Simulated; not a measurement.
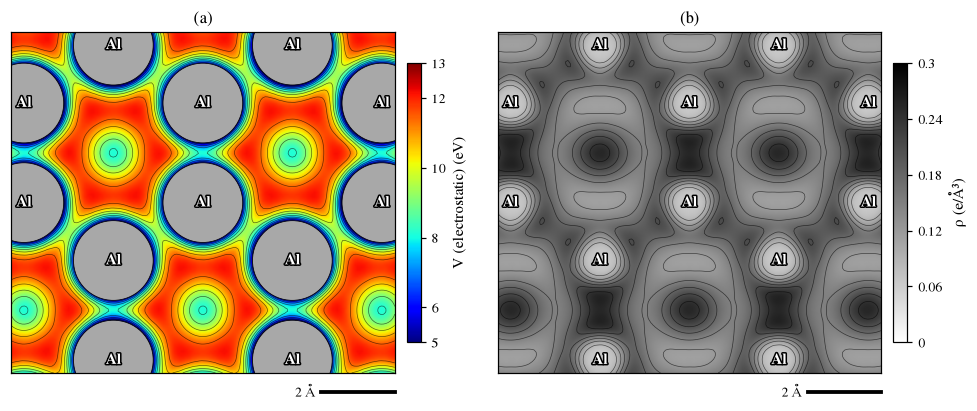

*Al$_{2}$Cu. (a) electrostatic potential energy of an electron; (b) valence electron density on the (110) plane of the conventional cell. Grey discs cover the atomic cores in the potential map.*

Space group I4/mcm; computed without spin polarisation.

These are results of DFT LDA, plane waves, PAW, not measurements.

Core electrons are frozen (PAW), and the valence fields are smoothed inside the atomic spheres.

What does the map show?

The section cuts through Al sites.
Al–Al (2.71 Å): ρ at the midpoint is about 0.25 e/Å³.
Al–Al (2.90 Å): ρ at the midpoint is about 0.19 e/Å³.
Between the atoms the lowest density in this plane is 0.11 e/Å³.
Outside the cores the potential energy rises away from the atoms and is highest about 1.8 Å from the nearest atoms; its zero is arbitrary.

Does the calculation give a band gap?

It is gapless in this calculation (a metal or semimetal).

The run behind this (6 atoms in its input) took 2.6 s on one thread (processor not recorded). The program was a development build.
